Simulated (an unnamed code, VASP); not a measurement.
**Cross-check of MnAs between VASP and the unnamed code**

Wanted: the spread between two codes on one cell, functional and k mesh. The cell comes out of the VASP series on this material, whose earlier steps may have relaxed, scaled or displaced it; both programs get it as it stands.

Calculated with the unnamed code; plane waves, with VASP 6.6.1 beside it; single point at r2SCAN, relaxation of cell and atoms at r2SCAN and band structure at r2SCAN.

### Step 1. Set-up

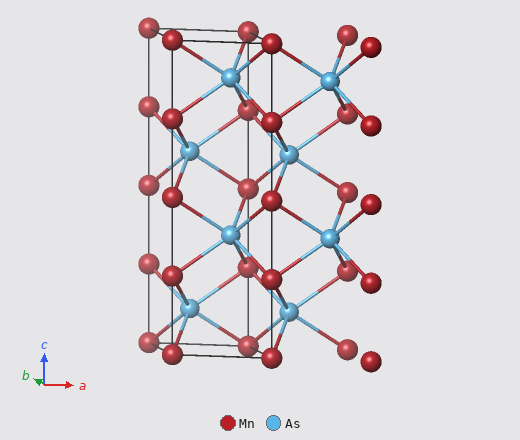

Start, viewed slightly off an axis; manganese red, arsenic blue. 2×1×1 cells are drawn. Bonds to atoms that aren't drawn are left out. Some periodic images of atoms are drawn too.

As a file:

```xyz
8
Lattice="3.7475 0.0000 0.0000 -1.8737 3.2454 0.0000 0.0000 0.0000 11.4325" Properties=species:S:1:pos:R:3 pbc="T T T"
Mn    0.0000    0.0000    0.0000
Mn    0.0000    0.0000    5.7162
Mn    0.0000    0.0000    2.8581
Mn    0.0000    0.0000    8.5743
As    1.8737    1.0818    4.2872
As    1.8737    1.0818   10.0034
As    0.0000    2.1636    1.4291
As    0.0000    2.1636    7.1453
```

### Step 2. VASP: single point, r2SCAN

With cell and atoms fixed, the geometry can't cause a difference; cores, projectors, grids and the points listed under the comparison can.

Lines of VASP's logs that name or quote its potential files are left out.

INCAR reads:

```
SYSTEM = MnAs
PREC = Accurate
ENCUT = 400
EDIFF = 1E-06
NELM = 100
ISMEAR = 0
SIGMA = 0.05
LREAL = .FALSE.
ALGO = Normal
METAGGA = R2SCAN
LASPH = .TRUE.
NBANDS = 48
ISPIN = 2
MAGMOM = 4 -4 4 -4 0 0 0 0
LMAXMIX = 4
LORBIT = 11
LWAVE = .FALSE.
LCHARG = .FALSE.
KPAR = 8
ISIF = 2
```

POSCAR reads:

```
MnAs
1.0
    3.7474839740      0.0000000000      0.0000000000
   -1.8737419870      3.2454163217      0.0000000000
    0.0000000000      0.0000000000     11.4324585502
Mn As
4 4
Direct
    0.0000000000      0.0000000000      0.0000000000
    0.0000000000      0.0000000000      0.5000000000
    0.0000000000      0.0000000000      0.2500000000
    0.0000000000      0.0000000000      0.7500000000
    0.6666666700      0.3333333300      0.3750000000
    0.6666666700      0.3333333300      0.8750000000
    0.3333333300      0.6666666700      0.1250000000
    0.3333333300      0.6666666700      0.6250000000
```

KPOINTS reads:

```
Automatic mesh
0
Gamma
7 7 2
0 0 0
```

Potentials, in the order of the species: Mn_pv and As (PBE family, release 64).

Command:

```console
$ mpirun -np 8 vasp_std
```

Numbers of over 12 decimals in the logs are rounded to 6 here.

Log:

```text
[banner, memory and clock lines left out]
running    8 mpi-ranks, on    1 nodes
 distrk:  each k-point on    1 cores,    8 groups
 distr:  one band on    1 cores,    1 groups

 POSCAR found type information on POSCAR MnAs
 POSCAR found :  2 types and       8 ions
|                                                                             |
|           W    W    AA    RRRRR   N    N  II  N    N   GGGG   !!!           |
|           W    W   A  A   R    R  NN   N  II  NN   N  G    G  !!!           |
|           W    W  A    A  R    R  N N  N  II  N N  N  G       !!!           |
|           W WW W  AAAAAA  RRRRR   N  N N  II  N  N N  G  GGG   !            |
|           WW  WW  A    A  R   R   N   NN  II  N   NN  G    G                |
|           W    W  A    A  R    R  N    N  II  N    N   GGGG   !!!           |
|                                                                             |
|     For optimal performance we recommend to set                             |
|       NCORE = 2 up to number-of-cores-per-socket                            |
|     NCORE specifies how many cores store one orbital (NPAR=cpu/NCORE).      |
|     This setting can greatly improve the performance of VASP for DFT.       |
|     The default, NCORE=1 might be grossly inefficient on modern             |
|     multi-core architectures or massively parallel machines. Do your        |
|     Unfortunately you need to use the default for GW and RPA                |
|     calculations (for HF NCORE is supported but not extensively tested      |
|     yet).                                                                   |
|                                                                             |

|                                                                             |
|               ----> ADVICE to this user running VASP <----                  |
|                                                                             |
|     You enforced a specific xc type in the INCAR file but a different       |
|     [... a line on the potential file left out ...]
|     I HOPE YOU KNOW WHAT YOU ARE DOING!                                     |
|                                                                             |

 LDA part: xc-table for (None), standard interpolation
 POSCAR, INCAR and KPOINTS ok, starting setup
 FFT: planning ... GRIDC
 FFT: planning ... GRID_SOFT
 FFT: planning ... GRID
 WAVECAR not read
 entering main loop
       N       E                     dE             d eps       ncg     rms          rms(c)
DAV:   1     0.658026913911E+03    0.65803E+03   -0.34991E+04  3560   0.140E+03
DAV:   2    -0.751359694229E+02   -0.73316E+03   -0.70490E+03  3200   0.435E+02
DAV:   3    -0.136102801575E+03   -0.60967E+02   -0.58978E+02  3912   0.130E+02
DAV:   4    -0.138296184818E+03   -0.21934E+01   -0.21781E+01  3544   0.229E+01
DAV:   5    -0.138330974794E+03   -0.34790E-01   -0.34776E-01  3576   0.349E+00    0.252E+01
DAV:   6    -0.124664178345E+03    0.13667E+02   -0.93678E+01  3840   0.779E+01    0.302E+01
DAV:   7    -0.120568610878E+03    0.40956E+01   -0.21487E+01  3432   0.393E+01    0.898E+00
DAV:   8    -0.121431262716E+03   -0.86265E+00   -0.27861E+00  3680   0.771E+00    0.600E+00
DAV:   9    -0.121278925668E+03    0.15234E+00   -0.82592E-01  3672   0.701E+00    0.320E+00
DAV:  10    -0.121400410405E+03   -0.12148E+00   -0.19748E-01  3304   0.311E+00    0.200E+00
DAV:  11    -0.121458928518E+03   -0.58518E-01   -0.99100E-02  3712   0.215E+00    0.539E-01
DAV:  12    -0.121462327681E+03   -0.33992E-02   -0.14568E-02  3680   0.582E-01    0.245E-01
DAV:  13    -0.121462432365E+03   -0.10468E-03   -0.14901E-03  3904   0.193E-01    0.101E-01
DAV:  14    -0.121462462680E+03   -0.30316E-04   -0.52532E-04  3208   0.909E-02    0.399E-02
DAV:  15    -0.121462572436E+03   -0.10976E-03   -0.98935E-05  3376   0.613E-02    0.175E-02
DAV:  16    -0.121462548883E+03    0.23552E-04   -0.11355E-05  3104   0.195E-02    0.790E-03
DAV:  17    -0.121462535836E+03    0.13047E-04   -0.41393E-06  2928   0.937E-03    0.287E-03
DAV:  18    -0.121462536789E+03   -0.95304E-06   -0.62456E-07  1640   0.559E-03
   1 F= -.12146254E+03 E0= -.12145993E+03  d E =-.522343E-02  mag=     0.0000
```

Hardware: 8 MPI ranks of AMD EPYC 7R43 (Zen 3), shared host.

Parts of OUTCAR (step 2):

```text
ion  position               nearest neighbor table
   1  0.000  0.000  0.000-   6 2.59   7 2.59   7 2.59   6 2.59   6 2.59   7 2.59   3 2.86   4 2.86

  LATTYP: Found a hexagonal cell.
 ALAT       =     3.7474839740
 C/A-ratio  =     3.0507024525

 Subroutine GETGRP returns: Found 24 space group operations
 (whereof 12 operations were pure point group operations)

The static configuration has the point symmetry D_3d.
 The point group associated with its full space group is D_6h.

 Found     16 irreducible k-points:

   k-points           NKPTS =     16   k-points in BZ     NKDIM =     16   number of bands    NBANDS=     48

   dimension x,y,z NGX =    24 NGY =   24 NGZ =   80
   dimension x,y,z NGXF=    48 NGYF=   48 NGZF=  160

   ENCUT  =  400.0 eV  29.40 Ry    5.42 a.u.   6.11  6.11 18.64*2*pi/ulx,y,z

   NELECT =      72.0000    total number of electrons

 k-points in reciprocal lattice and weights: Automatic mesh
   0.00000000  0.00000000  0.00000000       0.010
   0.14285714 -0.00000000  0.00000000       0.061
   0.28571429 -0.00000000  0.00000000       0.061
   0.42857143 -0.00000000  0.00000000       0.061
   0.14285714  0.14285714  0.00000000       0.061
   0.28571429  0.14285714  0.00000000       0.122
   0.42857143  0.14285714  0.00000000       0.061
   0.28571429  0.28571429  0.00000000       0.061
   0.00000000  0.00000000  0.50000000       0.010
[...]
0.42857143  0.14285714  0.50000000       0.061
   0.28571429  0.28571429  0.50000000       0.061

 average (electrostatic) potential at core
       1 -73.8587       2 -73.8587       3 -73.8587       4 -73.8587       5 -52.3674
       6 -52.3674       7 -52.6965       8 -52.6965

 E-fermi :   6.5617

 spin component 1
 k-point     1 :       0.0000    0.0000    0.0000
  band No.  band energies     occupation
    ...
     29       4.1892      1.00000
     30       4.1892      1.00000
     31       4.9814      1.00000
     32       5.8419      1.00000
     33       5.8419      1.00000
     34       6.9382      0.00000
     35       6.9382      0.00000
     36       7.2364      0.00000
     37       7.3802      0.00000
     38       7.3802      0.00000
    ...

 k-point     2 :       0.1429   -0.0000    0.0000
  band No.  band energies     occupation
    ...
     31       4.5827      1.00000
     32       5.5075      1.00000
     33       5.7745      1.00000
     34       5.8316      1.00000
     35       6.1607      1.00000
     36       6.9787      0.00000
     37       7.2775      0.00000
     38       7.5327      0.00000
     39       7.6626      0.00000
     40       8.0677      0.00000
    ...

 k-point     3 :       0.2857   -0.0000    0.0000
  band No.  band energies     occupation
    ...
     32       4.6875      1.00000
     33       5.2248      1.00000
     34       5.4454      1.00000
     35       5.7437      1.00000
     36       6.1027      1.00000
     37       6.9420      0.00000
     38       7.0731      0.00000
     39       7.4663      0.00000
     40       8.0575      0.00000
     41       8.1458      0.00000
    ...

 k-point     4 :       0.4286   -0.0000    0.0000
  band No.  band energies     occupation
    ...
     32       3.9445      1.00000
     33       4.3631      1.00000
     34       4.4636      1.00000
     35       5.6077      1.00000
     36       6.0058      1.00000
     37       6.9497      0.00000
     38       6.9833      0.00000
     39       7.4294      0.00000
     40       8.1744      0.00000
     41       8.2090      0.00000
    ...

 k-point     5 :       0.1429    0.1429    0.0000
  band No.  band energies     occupation
    ...
     32       4.9369      1.00000
     33       5.1007      1.00000
     34       5.4156      1.00000
     35       5.9732      1.00000
     36       6.3964      1.00000
     37       6.9475      0.00000
     38       7.1257      0.00000
     39       7.7218      0.00000
     40       7.7579      0.00000
     41       8.3482      0.00000
    ...

 k-point     6 :       0.2857    0.1429    0.0000
  band No.  band energies     occupation
    ...
     32       3.9732      1.00000
     33       4.6214      1.00000
     34       4.6590      1.00000
     35       5.5798      1.00000
     36       5.8394      1.00000
     37       6.9235      0.00000
     38       7.0558      0.00000
     39       7.6695      0.00000
     40       7.8153      0.00000
     41       8.3531      0.00000
    ...

  Total       -2.0156754     -2.0156754     -1.4007018      0.0000000     -0.0000000      0.0000000
  in kB      -23.2263704    -23.2263704    -16.1401075      0.0000000     -0.0000000      0.0000000
  external PRESSURE =     -20.8642828 kB  Pullay stress =       0.0000000 kB

  energy-cutoff  :      400.00
  volume of cell :      139.04
      direct lattice vectors                 reciprocal lattice vectors
     3.747483974  0.000000000  0.000000000     0.266845704  0.154063439  0.000000000
    -1.873741987  3.245416322  0.000000000     0.000000000  0.308126878  0.000000000
     0.000000000  0.000000000 11.432458550     0.000000000  0.000000000  0.087470249

 POSITION                                       TOTAL-FORCE (eV/Angst)
 -----------------------------------------------------------------------------------
      0.00000      0.00000      0.00000         0.000000      0.000000     -0.424470
      0.00000      0.00000      5.71623         0.000000      0.000000     -0.424470
      0.00000      0.00000      2.85811         0.000000      0.000000      0.424470
      0.00000      0.00000      8.57434         0.000000      0.000000      0.424470
      1.87374      1.08181      4.28717         0.000000     -0.000000     -0.000000
      1.87374      1.08181     10.00340         0.000000     -0.000000     -0.000000
     -0.00000      2.16361      1.42906        -0.000000      0.000000     -0.000000
     -0.00000      2.16361      7.14529        -0.000000      0.000000     -0.000000
 -----------------------------------------------------------------------------------
    total drift:                               -0.000002      0.000001      0.000000

  FREE ENERGIE OF THE ION-ELECTRON SYSTEM (eV)
  ---------------------------------------------------
  free  energy   TOTEN  =      -121.4625367891 eV

  energy  without entropy=     -121.4573133572  energy(sigma->0) =     -121.45992507

 total charge
# of ion       s       p       d       tot
------------------------------------------
    1        0.291   6.245   4.978  11.514
    2        0.291   6.245   4.978  11.514
    3        0.291   6.245   4.978  11.514
    4        0.291   6.245   4.978  11.514
    5        1.213   1.602   0.043   2.858
    6        1.213   1.602   0.043   2.858
    7        1.239   1.555   0.045   2.839
    8        1.239   1.555   0.045   2.839
--------------------------------------------------
tot          6.066  31.297  20.088  57.450

 magnetization (x)
# of ion       s       p       d       tot
------------------------------------------
    1        0.043   0.040   3.611   3.695
    2       -0.043  -0.040  -3.611  -3.695
    3        0.043   0.040   3.611   3.695
    4       -0.043  -0.040  -3.611  -3.695
    5        0.000   0.000   0.000   0.000
    6        0.000   0.000   0.000   0.000
    7        0.020  -0.206   0.008  -0.178
    8       -0.020   0.206  -0.008   0.178
--------------------------------------------------
tot          0.000   0.000   0.000   0.000

[... 1 further part left out ...]
```

The run ends at a pressure of -2.09 GPa, with forces up to 0.42 eV/Å.

[end of part 1 of 3]

[Lines on the potential files, build, host, timing and source positions are cut from VASP's logs without a mark.]

[Logs are printed without paths, hosts, clocks, repeated set-up lines and the standing remarks that a program may print on its own settings, such as how far it seeks lower states.]

[Hosts, paths, dates, database ids (printed as entryN), source tags and the programs' standing remarks are cut or masked in the printed files.]
